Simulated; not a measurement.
**Run report: CH2Cl2GeO, molecular dynamics (part 1 of 2)**

CH2Cl2GeO, computed with RKS revPBE/6-31G*.

The geometry comes from this level: PBE0-D4/def2-TZVP. Figures and captions count atoms from 1; the log counts them from 0 in places.

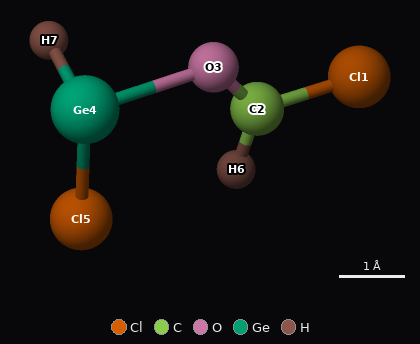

The structure as given in the input (ball-and-stick view, seen at a tilt; atoms are numbered from 1 in the order of the input). Sticks mark near contacts. Bond lengths as drawn: Cl–Ge 2.25 Å, C–Cl 1.71 Å, C–H 1.10 Å, C–O 1.20 Å, Ge–H 1.60 Å and Ge–O 2.23 Å.

## Input file
```yaml
crystal:
  periodic: [false, false, false]
  atoms:
    - {symbol: Cl, position_ang: [-1.784923, -2.254938, 0.030778]}
    - {symbol: C, position_ang: [-0.754754, -0.899502, -0.153618]}
    - {symbol: O, position_ang: [-0.690358, -0.034876, 0.675069]}
    - {symbol: Ge, position_ang: [0.480764, 1.850678, 0.437279]}
    - {symbol: Cl, position_ang: [1.490159, 1.031791, -1.397277]}
    - {symbol: H, position_ang: [-0.172782, -0.898484, -1.081172]}
    - {symbol: H, position_ang: [1.492994, 1.137332, 1.443242]}
basis:
  gaussian: {orbitals: "6-31G*"}
hamiltonian: {xc: {name: revPBE}}
md: {timestep: 0.5 fs, n_steps: 30, ensemble: nvt_langevin, temperature: 1500, initial_velocities: maxwell_boltzmann, friction: 0.01, seed: 625}
```

Command:
```bash
dft run in.yaml --threads 4 --pin off --events-out ev --progress --plain --max-ram 10444MiB
```

## Output
```
Functional definition: revPBE
  name "revPBE"
  cite "Zhang & Yang, Phys. Rev. Lett. 80, 890 (1998) doi:10.1103/PhysRevLett.80.890"
  cite "Perdew, Burke & Ernzerhof, Phys. Rev. Lett. 77, 3865 (1996) doi:10.1103/PhysRevLett.77.3865"
  parameter kappa = 1.245
  parameter beta = 0.06672455060314922
  exchange = pbe_x(kappa = kappa, mu = beta*pi^2/3)
  correlation = pbe_c(beta = beta)
1199 factors; their error is unknown
mean field evaluation 1: about -84658.7237 eV, gradient 4.4e1 eV
mean field evaluation 2: about -84636.2442 eV, gradient 1.1e2 eV
mean field evaluation 4: about -84662.1987 eV, gradient 7.8e0 eV
mean field evaluation 8: about -84662.3508 eV, gradient 2.6e-1 eV
mean field evaluation 16: about -84662.3038 eV, gradient 2.2e-4 eV
mean field -84662.30382238 eV, -3111.2822793020 hartree, gradient 1.9e-5 eV, S^2 0.000000; 0 other end points of the search recorded, 0 dependent functions left out
the calculation of the forces begins
reference -84662.30386583 eV, -3111.2822808987 hartree; 41, 41 occupied and 66, 66 virtual orbitals, 1199 factors
md step     0: t =     0.00 fs  T =  1285.7 K  F+E_penalty+E_count = -84662.30382238 eV  E_kin = 1.163340 eV  (29 SCF iters)
these checks for a lower state are left out or cut short: starts, cluster_reference, orbital_swaps, neighbouring_geometries, increment
1199 factors; their error is unknown
mean field -84662.27171155 eV, -3111.2810992506 hartree, gradient 1.5e-5 eV, S^2 0.000000; 0 other end points of the search recorded, 0 dependent functions left out
the calculation of the forces begins
reference -84662.27175508 eV, -3111.2811008504 hartree; 41, 41 occupied and 66, 66 virtual orbitals, 1199 factors
md step     1: t =     0.50 fs  T =  1273.2 K  F+E_penalty+E_count = -84662.27171155 eV  E_kin = 1.152022 eV  (31 SCF iters)
[... from here on the SCF iterations and repeated set-up lines of each step are left out, up to the last step ...]
md step     2: t =     1.00 fs  T =  1134.8 K  F+E_penalty+E_count = -84662.22699326 eV  E_kin = 1.026828 eV  (31 SCF iters)
md step     3: t =     1.50 fs  T =  1065.6 K  F+E_penalty+E_count = -84662.17510572 eV  E_kin = 0.964208 eV  (31 SCF iters)
md step     4: t =     2.00 fs  T =  1015.7 K  F+E_penalty+E_count = -84662.12243057 eV  E_kin = 0.918982 eV  (31 SCF iters)
md step     5: t =     2.50 fs  T =   950.3 K  F+E_penalty+E_count = -84662.07401153 eV  E_kin = 0.859836 eV  (31 SCF iters)
md step     6: t =     3.00 fs  T =   999.0 K  F+E_penalty+E_count = -84662.03927184 eV  E_kin = 0.903904 eV  (31 SCF iters)
md step     7: t =     3.50 fs  T =  1069.7 K  F+E_penalty+E_count = -84662.02323814 eV  E_kin = 0.967916 eV  (31 SCF iters)
md step     8: t =     4.00 fs  T =   958.7 K  F+E_penalty+E_count = -84662.02496976 eV  E_kin = 0.867419 eV  (31 SCF iters)
md step     9: t =     4.50 fs  T =   961.3 K  F+E_penalty+E_count = -84662.03941902 eV  E_kin = 0.869784 eV  (31 SCF iters)
md step    10: t =     5.00 fs  T =   919.5 K  F+E_penalty+E_count = -84662.05292805 eV  E_kin = 0.831954 eV  (31 SCF iters)
md step    11: t =     5.50 fs  T =   889.7 K  F+E_penalty+E_count = -84662.05986908 eV  E_kin = 0.804990 eV  (32 SCF iters)
md step    12: t =     6.00 fs  T =   898.2 K  F+E_penalty+E_count = -84662.05561364 eV  E_kin = 0.812704 eV  (32 SCF iters)
md step    13: t =     6.50 fs  T =   870.4 K  F+E_penalty+E_count = -84662.03643278 eV  E_kin = 0.787527 eV  (31 SCF iters)
md step    14: t =     7.00 fs  T =   878.4 K  F+E_penalty+E_count = -84662.00013339 eV  E_kin = 0.794766 eV  (32 SCF iters)
md step    15: t =     7.50 fs  T =   862.6 K  F+E_penalty+E_count = -84661.94893687 eV  E_kin = 0.780518 eV  (32 SCF iters)
md step    16: t =     8.00 fs  T =   783.0 K  F+E_penalty+E_count = -84661.88918563 eV  E_kin = 0.708463 eV  (31 SCF iters)
md step    17: t =     8.50 fs  T =   712.5 K  F+E_penalty+E_count = -84661.83039668 eV  E_kin = 0.644711 eV  (31 SCF iters)
md step    18: t =     9.00 fs  T =   707.3 K  F+E_penalty+E_count = -84661.77626784 eV  E_kin = 0.639974 eV  (50 SCF iters)
md step    19: t =     9.50 fs  T =   659.5 K  F+E_penalty+E_count = -84661.72942397 eV  E_kin = 0.596773 eV  (32 SCF iters)
md step    20: t =    10.00 fs  T =   676.5 K  F+E_penalty+E_count = -84661.69283971 eV  E_kin = 0.612071 eV  (31 SCF iters)
md step    21: t =    10.50 fs  T =   667.4 K  F+E_penalty+E_count = -84661.66471825 eV  E_kin = 0.603913 eV  (32 SCF iters)
md step    22: t =    11.00 fs  T =   699.8 K  F+E_penalty+E_count = -84661.64391048 eV  E_kin = 0.633176 eV  (34 SCF iters)
md step    23: t =    11.50 fs  T =   625.1 K  F+E_penalty+E_count = -84661.62684603 eV  E_kin = 0.565618 eV  (33 SCF iters)
md step    24: t =    12.00 fs  T =   609.4 K  F+E_penalty+E_count = -84661.60912361 eV  E_kin = 0.551423 eV  (34 SCF iters)
md step    25: t =    12.50 fs  T =   618.9 K  F+E_penalty+E_count = -84661.59223982 eV  E_kin = 0.560016 eV  (34 SCF iters)
md step    26: t =    13.00 fs  T =   618.5 K  F+E_penalty+E_count = -84661.57849163 eV  E_kin = 0.559644 eV  (34 SCF iters)
md step    27: t =    13.50 fs  T =   621.0 K  F+E_penalty+E_count = -84661.56685333 eV  E_kin = 0.561890 eV  (33 SCF iters)
md step    28: t =    14.00 fs  T =   628.3 K  F+E_penalty+E_count = -84661.56454534 eV  E_kin = 0.568477 eV  (34 SCF iters)
md step    29: t =    14.50 fs  T =   631.9 K  F+E_penalty+E_count = -84661.57849483 eV  E_kin = 0.571715 eV  (33 SCF iters)
these checks for a lower state are left out or cut short: starts, cluster_reference, orbital_swaps, neighbouring_geometries, increment
1199 factors; their error is unknown
mean field -84661.60581651 eV, -3111.2566280592 hartree, gradient 1.8e-5 eV, S^2 0.000000; 0 other end points of the search recorded, 0 dependent functions left out
the calculation of the forces begins
reference -84661.60586089 eV, -3111.2566296903 hartree; 41, 41 occupied and 66, 66 virtual orbitals, 1199 factors
1199 factors; their error is unknown
mean field evaluation 256: about -84661.6058 eV, gradient 1.9e-5 eV
mean field -84661.60581651 eV, -3111.2566280592 hartree, gradient 1.9e-5 eV, S^2 0.000000; 2 other end points of the search recorded, 0 dependent functions left out
the calculation of the forces begins
reference -84661.60586089 eV, -3111.2566296903 hartree; 41, 41 occupied and 66, 66 virtual orbitals, 1199 factors
md step    30: t =    15.00 fs  T =   630.0 K  F+E_penalty+E_count = -84661.60581651 eV  E_kin = 0.570046 eV  (50 SCF iters)
```

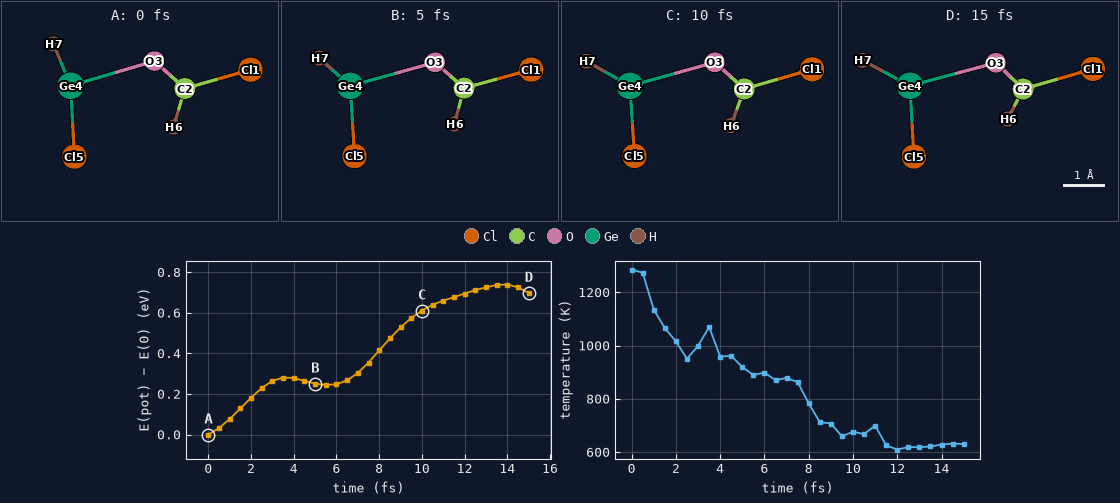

Frames of the molecular dynamics (ball-and-stick, seen at a tilt) above the curves, on which the letters mark them. The trajectory kept here has 31 frames over 15 fs. The temperature starts at 1286 K, ranges from 609 to 1286 K and averages 672 K over the second half. The potential energy ends 0.698 eV above its first value. After an unweighted best fit of the last frame on the first, the root-mean-square displacement is 0.31 Å, and H7 has moved furthest (0.62 Å).

```
Total energy: -84661.60586089 eV, -3111.2566296903 hartree
Atom 0 at    -1.784603    -2.338122     0.031467 Å, force     0.789643     0.952305    -0.543805 eV/Å
Atom 1 at    -0.674237    -0.921823    -0.182344 Å, force    -2.711148     1.609989     4.515961 eV/Å
Atom 2 at    -0.811509     0.052780     0.645026 Å, force     0.778462    -3.255057    -2.321113 eV/Å
Atom 3 at     0.520787     1.826711     0.432864 Å, force     0.901508     1.515657     0.854300 eV/Å
Atom 4 at     1.426804     1.096967    -1.441849 Å, force     0.296176    -0.380536    -1.226453 eV/Å
Atom 5 at     0.068842    -1.002467    -0.923322 Å, force     1.140412    -0.189138    -1.374480 eV/Å
Atom 6 at     2.149030     1.654136     1.101629 Å, force    -1.195052    -0.253220     0.095590 eV/Å
Dipole moment:    -0.330712    -0.484762     0.064458 e Å
```

## Trajectory as extended XYZ (Å, eV, eV/Å), 28 of the 31 frames kept, from step=0 to step=30
```
7
Properties=species:S:1:pos:R:3:forces:R:3 step=0 time_fs=0.0 energy=-84662.30382 temperature=1285.7
Cl   -1.7849   -2.2549    0.0308   -0.5828  -0.7906   0.0710
C    -0.7548   -0.8995   -0.1536    0.2092  -0.9471  -1.3796
O    -0.6904   -0.0349    0.6751    0.0060   1.4977   1.6796
Ge    0.4808    1.8507    0.4373   -0.3285   0.5525   0.1605
Cl    1.4902    1.0318   -1.3973    0.3391  -0.0903  -0.4868
H    -0.1728   -0.8985   -1.0812    0.1314  -0.0688  -0.2882
H     1.4930    1.1373    1.4432    0.2256  -0.1534   0.2436
7
Properties=species:S:1:pos:R:3:forces:R:3 step=1 time_fs=0.5 energy=-84662.27171 temperature=1273.2
Cl   -1.7847   -2.2566    0.0299   -0.5682  -0.7507   0.0757
C    -0.7529   -0.8963   -0.1514   -0.0084  -1.4051  -1.5012
O    -0.6946   -0.0333    0.6701    0.0546   1.8544   2.0682
Ge    0.4824    1.8493    0.4378   -0.4917   0.7448  -0.0015
Cl    1.4873    1.0336   -1.3954    0.3416  -0.1009  -0.5629
H    -0.1749   -0.9056   -1.0712    0.3079  -0.0467  -0.5344
H     1.5235    1.1635    1.4003    0.3641  -0.2958   0.4561
7
Properties=species:S:1:pos:R:3:forces:R:3 step=2 time_fs=1.0 energy=-84662.22699 temperature=1134.8
Cl   -1.7847   -2.2584    0.0293   -0.5524  -0.7089   0.0761
C    -0.7510   -0.8936   -0.1495   -0.2333  -1.8145  -1.5366
O    -0.6987   -0.0317    0.6656    0.0892   2.1714   2.4103
Ge    0.4839    1.8478    0.4380   -0.6597   0.9248  -0.1445
Cl    1.4846    1.0352   -1.3940    0.3429  -0.1131  -0.6424
H    -0.1752   -0.9129   -1.0594    0.5031  -0.0353  -0.8182
H     1.5536    1.1899    1.3586    0.5103  -0.4244   0.6552
7
Properties=species:S:1:pos:R:3:forces:R:3 step=3 time_fs=1.5 energy=-84662.17511 temperature=1065.6
Cl   -1.7852   -2.2604    0.0285   -0.5333  -0.6651   0.0754
C    -0.7491   -0.8916   -0.1478   -0.4764  -2.1640  -1.4890
O    -0.7027   -0.0300    0.6616    0.1132   2.4374   2.7003
Ge    0.4854    1.8464    0.4381   -0.7991   1.0721  -0.2486
Cl    1.4818    1.0366   -1.3930    0.3402  -0.1250  -0.7209
H    -0.1758   -0.9197   -1.0473    0.7210  -0.0341  -1.1342
H     1.5841    1.2144    1.3196    0.6343  -0.5212   0.8171
7
Properties=species:S:1:pos:R:3:forces:R:3 step=4 time_fs=2.0 energy=-84662.12243 temperature=1015.7
Cl   -1.7858   -2.2625    0.0279   -0.5153  -0.6227   0.0789
C    -0.7475   -0.8900   -0.1460   -0.6952  -2.4785  -1.4548
O    -0.7064   -0.0280    0.6573    0.1266   2.6734   2.9651
Ge    0.4869    1.8452    0.4382   -0.8754   1.1753  -0.2966
Cl    1.4792    1.0381   -1.3925    0.3335  -0.1360  -0.7987
H    -0.1768   -0.9263   -1.0368    0.9224  -0.0386  -1.4171
H     1.6170    1.2370    1.2837    0.7035  -0.5728   0.9231
7
Properties=species:S:1:pos:R:3:forces:R:3 step=6 time_fs=3.0 energy=-84662.03927 temperature=999.0
Cl   -1.7860   -2.2678    0.0259   -0.4852  -0.5324   0.0917
C    -0.7455   -0.8876   -0.1435   -0.9885  -2.8620  -1.3260
O    -0.7141   -0.0225    0.6508    0.1246   2.8823   3.2210
Ge    0.4903    1.8438    0.4382   -0.8895   1.2901  -0.2744
Cl    1.4736    1.0412   -1.3925    0.3172  -0.1616  -0.9505
H    -0.1754   -0.9419   -1.0209    1.2076  -0.0318  -1.7803
H     1.6846    1.2803    1.2209    0.7138  -0.5846   1.0184
7
Properties=species:S:1:pos:R:3:forces:R:3 step=7 time_fs=3.5 energy=-84662.02324 temperature=1069.7
Cl   -1.7859   -2.2712    0.0246   -0.4631  -0.4794   0.0935
C    -0.7444   -0.8871   -0.1432   -1.0290  -2.9143  -1.2739
O    -0.7188   -0.0195    0.6487    0.1198   2.8222   3.1750
Ge    0.4923    1.8433    0.4379   -0.7788   1.2886  -0.1798
Cl    1.4706    1.0428   -1.3927    0.3095  -0.1775  -1.0286
H    -0.1715   -0.9513   -1.0178    1.2373  -0.0094  -1.7738
H     1.7232    1.3008    1.1947    0.6042  -0.5302   0.9876
7
Properties=species:S:1:pos:R:3:forces:R:3 step=8 time_fs=4.0 energy=-84662.02497 temperature=958.7
Cl   -1.7857   -2.2746    0.0235   -0.4412  -0.4248   0.0921
C    -0.7432   -0.8875   -0.1437   -0.9683  -2.8608  -1.2468
O    -0.7235   -0.0162    0.6470    0.1089   2.6428   3.0048
Ge    0.4943    1.8429    0.4375   -0.5970   1.2560  -0.0465
Cl    1.4678    1.0446   -1.3929    0.3019  -0.1939  -1.1074
H    -0.1635   -0.9624   -1.0174    1.1686   0.0287  -1.6176
H     1.7633    1.3176    1.1717    0.4269  -0.4480   0.9213
```

The run behind this (7 atoms in its input) took 27 s on 4 threads of Intel Xeon at 2.8 GHz. The host was shared with other jobs. The program was a development build.
